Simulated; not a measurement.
**Single-point calculation of C**

- system: C (R-3m, 4 atoms in the cell)
- method: DFT LDA, scalar-relativistic, plane waves, PAW, PAW set soft_1, no spin polarisation

The structure derives from an entry of the Crystallography Open Database.

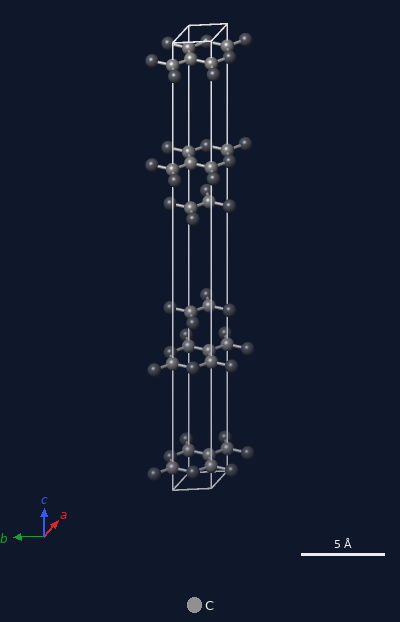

Fig. 1: The input geometry (ball-and-stick view of the cell 3 times as large as that of the calculation, set on its symmetry axes, seen at an oblique angle; neighbours outside the cell are drawn fainter). Near neighbours in the crystal (not all of them lie inside the picture): C has 3 C at 1.36 Å.

## The input
```yaml
crystal:
  lattice:
    - [1.17945, 0.6809557747, 10.3919333334]
    - [-1.17945, 0.6809557747, 10.3919333334]
    - [0.0, -1.3619115503, 10.3919333333]
  atoms:
    - { symbol: C, position: [0.0502095572, 0.0502095572, 0.0502095572] }
    - { symbol: C, position: [0.9497904428, 0.9497904428, 0.9497904428] }
    - { symbol: C, position: [0.2831028643, 0.2831028643, 0.2831028643] }
    - { symbol: C, position: [0.7168971357, 0.7168971357, 0.7168971357] }
basis:
  ecutwfc: 520.0
kpoints:
  mp_grid: { grid: [18, 18, 18] }
hamiltonian:
  xc: lda
  pseudopotentials: { kind: paw, paw: { folder: soft_1 } }
scf:
  occupations: { method: gaussian, width: 0.15 }
output:
  forces: true
  stress: true
  eigenvalues: true
  write_density: true
  write_potential: true
  elf: true
  volumetric_format: npy
```

Hardware: 1 thread of Intel Xeon (Granite Rapids), 32 GiB of memory available, shared host.

Launched with:
```bash
dft run input.yaml --threads 1 --pin off --max-ram 2048MiB --backend cpu --events-out ev --progress --plain --runs-dir out
```

## Output
```
Warning: [file] the record states the generating functional pbe (its physics header spells it `PBE`), which answers neither for hamiltonian.xc's functional nor for the lda family's — results may be inconsistent (PPs are generated against a specific XC)
basis.fft_grid_basis auto: the FFT boxes are laid along the combinations [[1, -1, 0], [0, 1, 0], [0, -1, 1]] of the cell's own vectors, 2.359, 10.481 and 2.359 Å long. The dense box has 18×80×18 points. Along the cell's own vectors, as sized, it would have 80×80×80, 19.75 times as many. Of the 12 symmetry operations that the crystal satisfies within crystal.symmetry.tolerance (time reversal apart; of a slab, those that keep its plane) the dense box along the cell's own vectors carries 12, and the one as laid loses 8 of those. basis.fft_grid_basis: typed keeps the cell's own vectors: state it where this run's energies or levels are differenced outside the engine with another run's, or held beside a run that keeps those vectors. Those combinations have planes normal to reciprocal vector 3, as the cell's own vectors have. Each planar average written beside output.write_density, output.write_potential has a row for each plane of the box: 18. The volumetric files lie along those combinations, not along the cell's own vectors: a cube or XSF file states them, and fields.json those of NumPy files.
Engine: dft, x86_64-unknown-linux-gnu
Pseudopotentials: kind: paw
Pseudopotential: C, paw, valence charge 4, recommended cutoff 420 eV (normal), [file]
Functional definition: SPW92
  exchange = slater_x
  correlation = pw_c
Crystal: 4 atoms, lattice volume = 50.078 Å³
Basis set: ecut = 520 eV, 1377 PW (Γ), FFT grids on a1−a2, a2, −a2+a3
Bands: 12, of which v1, the nominal top of the filled ones, is band 8 counted from 1 (7 counted from 0)
Symmetry: 12 space group operations
Space group: R-3m (ITA 166), of the structure as read, at distance tolerance 3.7e-5 Å
k-points: 580 of 5832
Non-local potential: C, projectors of the file, l = 0: 2, l = 1: 2, l = 2: 1
PAW form: soft (Blöchl's): semilocal exchange-correlation on the pseudo side does not see the compensation charge
PAW frozen core: C, regenerated for the run's functional, and the local potential with it (the file was generated under x = pbe(κ = 0.804, μ = 0.2195149727645171), c = pbe(β = 0.06672455060314922))
PAW one-centre angular grid: C, 110 points (default); XC on 64 Gauss nodes
Initial density: superposition of atomic densities (chi_scale 0.1, normalization cell)
Initial wavefunctions: pseudopotential atomic-orbital guess
Functional: x = slater, c = lda
SCF iter   1: F=—  HF=-975.054072 eV  |F-HF|=—  |Δ(HF+E_count)|=         —  Δρ=1.28e-1  dr2=7.38e0  ethr=3.10e-3  ⟨swp⟩=5.8  Hψ=45168  notcnv=0
preconditioner: auto → none  [metal: Δε(μ)=0.000 eV  Ē_g=17.703 eV  σ=0.150 eV  W_gap=0.00  n_scr=6 (ndim 8)  ℏωp=21.0 eV  f_vac=0.342  D(μ)=0.09/eV (n_scr^D=0)  sad-step TF]
SCF iter   2: F=—  HF=-972.880482 eV  |F-HF|=—  |Δ(HF+E_count)|=    2.17e0  Δρ=6.96e-2  dr2=2.71e0  ethr=3.10e-3  ⟨swp⟩=2.8  Hψ=19606  notcnv=0
SCF iter   3: F=—  HF=-971.557302 eV  |F-HF|=—  |Δ(HF+E_count)|=    1.32e0  Δρ=9.55e-3  dr2=1.15e-1  ethr=3.10e-3  ⟨swp⟩=4.3  Hψ=24743  notcnv=0
SCF iter   4: F=—  HF=-971.556955 eV  |F-HF|=—  |Δ(HF+E_count)|=   3.48e-4  Δρ=6.50e-3  dr2=1.05e-1  ethr=7.19e-4  ⟨swp⟩=3.3  Hψ=18907  notcnv=0  defer=3
SCF iter   5: F=—  HF=-971.532754 eV  |F-HF|=—  |Δ(HF+E_count)|=   2.42e-2  Δρ=2.71e-3  dr2=1.85e-2  ethr=6.55e-4  ⟨swp⟩=2.3  Hψ=9593  notcnv=0
SCF iter   6: F=—  HF=-971.527960 eV  |F-HF|=—  |Δ(HF+E_count)|=   4.79e-3  Δρ=6.07e-4  dr2=9.51e-4  ethr=1.16e-4  ⟨swp⟩=2.5  Hψ=9826  notcnv=0
SCF iter   7: F=—  HF=-971.527721 eV  |F-HF|=—  |Δ(HF+E_count)|=   2.38e-4  Δρ=7.90e-5  dr2=1.13e-5  ethr=5.95e-6  ⟨swp⟩=2.6  Hψ=10544  notcnv=0
SCF iter   8: F=—  HF=-971.527720 eV  |F-HF|=—  |Δ(HF+E_count)|=   1.30e-6  Δρ=3.22e-5  dr2=2.27e-7  ethr=7.04e-8  ⟨swp⟩=2.3  Hψ=11589  notcnv=0
SCF iter   9: F=-971.527720 eV  HF=-971.527720 eV  |F-HF|=3.97e-9  |Δ(HF+E_count)|=   2.06e-8  Δρ=3.41e-6  dr2=5.40e-9  ethr=6.25e-10  ⟨swp⟩=13.6  Hψ=67982  notcnv=0
SCF 1 converged in 9 iterations: F = -971.527720 eV  dr2 = 5.40e-9
  greatest PAW one-centre occupation: 0.696 electrons in one spin orbital (limit 2), on the C atom at site 1 (counted from 0), in its partial waves of l = 0
```

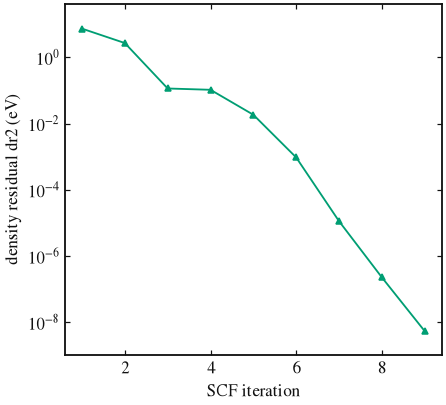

Fig. 2: Convergence of the self-consistent field: density residual dr2 against the SCF iteration. The residual falls at every step.

```
SCF converged after 9 iterations
Free energy (F): -971.527720 eV
Harris-Foulkes:  -971.527720 eV  (|F-HF|=3.97e-9)
Internal energy: -971.526675 eV  (E = F + TS)
E sigma→0 (E₀):  -971.527198 eV
Entropy (-TS):   -0.001045 eV (-0.261 meV/atom)
Fermi energy:    3.509587 eV
--- Per-component energies (eV) ---
  E_band       = -96.487956
  E_kinetic    = 369.677550
  E_local      = -2283.719612  (includes V_loc(G=0)·N_el)
  E_nonlocal   = 101.406656
  E_hartree    = 993.947540
  E_xc         = -189.788608
  E_vxc        = -234.887748  (∫ρ·V_xc dr)
  E_paw        = -372.464655  (= ΣΔE_a)
  E_vpaw       = -36.859806  (= ΣTr[D̂ρ^β])
  E_aug_tail   = -0.000003  (compensation charges beyond the density's cutoff)
  E_ewald      = 409.163127
  E_core_change = 0.251330  (= ΣΔE_core)
  E_smearing   = -0.001045  (= −TS)
  E_closure    = 0.000000  (closes the sum)
  Σ components = -971.527720   (vs F -971.527720, Δ=0.00e0)
--- Forces (eV/Å), atoms counted from 1 ---
  atom   1  C      0.00000000    -0.00000000     0.03166318
  atom   2  C     -0.00000000     0.00000000    -0.03166318
  atom   3  C      0.00000000     0.00000000    -0.03929772
  atom   4  C     -0.00000000    -0.00000000     0.03929772
  max |Σ_I F_I| component: 1.39e-17 eV/Å
--- Stress (GPa, compression-positive) ---
       34.706749      -0.000000       0.000000
       -0.000000      34.706749       0.000000
        0.000000       0.000000       0.711160
  P = ⅓ Tr σ = 23.3749 GPa (233.749 kbar)
--- Band table (eV; the first three rows and the last of 580) ---
  k-point 0: bands = ["-16.9667", "-16.7132", "-5.7023", "-4.3499", "0.5921", "0.5921", "0.6069", "0.6069", "6.3398", "8.5387", "10.0032", "12.7331"]
  k-point 1: bands = ["-16.8880", "-16.6357", "-5.6035", "-4.2545", "0.2819", "0.3028", "0.4098", "0.4289", "6.4471", "8.6363", "10.1014", "12.7770"]
  k-point 2: bands = ["-16.6522", "-16.4034", "-5.3081", "-3.9693", "-0.5739", "-0.5394", "-0.0703", "-0.0438", "6.7693", "8.9293", "10.3977", "12.8522"]
  k-point 579: bands = ["-16.9667", "-16.7132", "-5.7013", "-4.3517", "0.5921", "0.5921", "0.6069", "0.6069", "6.7894", "7.3936", "11.7483", "12.7331"]
```

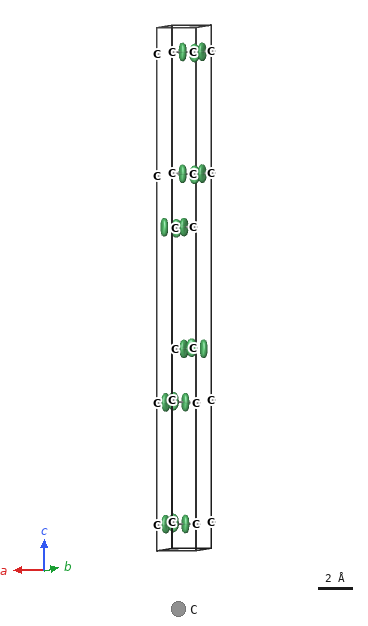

Fig. 3: Isosurface of the ELF at 0.85 (green), seen at an oblique angle. Only the valence region is drawn (cores and ρ < 0.01 e/Å³ removed). Sticks mark near contacts. The outline is the cell set on symmetry axes. Along the contacts the grid gives the following. C–C (1.36 Å): the ELF peaks at about 0.95 between the atoms, which marks a shared electron pair. Core electrons are frozen (PAW), so the fields are smoothed inside the atomic spheres.

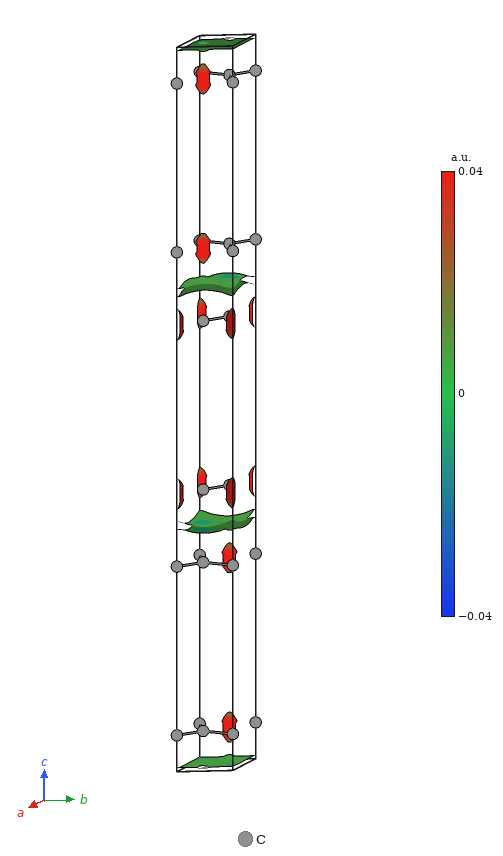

Fig. 4: Non-covalent interaction (NCI) plot: the surface where the reduced density gradient is 0.6, for densities under 0.05 a.u., coloured by sign(λ₂)ρ; seen slightly off an axis. The outline is the cell set on symmetry axes. Sheets between layers or molecules: weak, van der Waals-like contact (green) (×3)

## Results in brief

| quantity | value |
| --- | --- |
| outcome | converged |
| space group (tolerance 0.01 Å) | R-3m (166) |
| electrons treated | 16 |
| free energy | −971.5277 eV |
| Fermi energy | 3.510 eV |
| gap on the k-point mesh | none (metallic) |
| pressure | 23.37 GPa |
| largest force (length of the vector) | 0.039 eV/Å |
| wall time | 23 s |
| peak memory | 0.68 GiB |

## Notes

Warnings of the run: the PAW datasets were made with another functional.
